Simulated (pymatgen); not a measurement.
# What a change of the lattice constants does to the lines of H₃ClO₅

H₃ClO₅ in the orthorhombic space group Pnma; a = 9.025 Å, b = 5.598 Å and c = 7.263 Å (computed by DFT). Kinematic patterns for X-rays of 0.3542 Å, computed for this cell and for copies with all axes scaled by +0.5 % and +2.0 %.

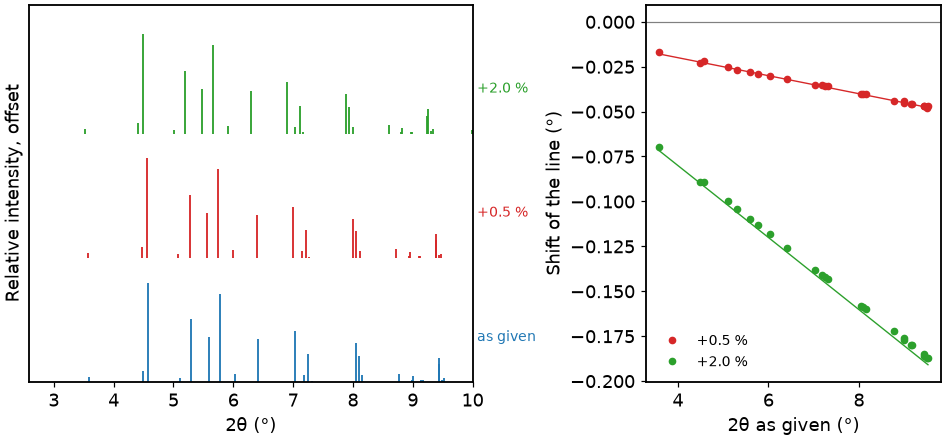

When every axis grows by 2.0 %, (101) at 3.59° moves by −0.07° and (203) at 9.52° by −0.19°. Differentiating Bragg's law gives Δ(2θ) = −2 tan θ · Δd/d (the curves on the right), so the same strain shifts lines at high angles most. That's why lattice constants are best taken from them. The run says nothing on whether this crystal structure is the stable one.

Wall times of the underlying runs (pymatgen, X-ray powder pattern, H3ClO5): 3 runs, 1.2 s each, on 1 thread of Arm Neoverse V2, shared host.
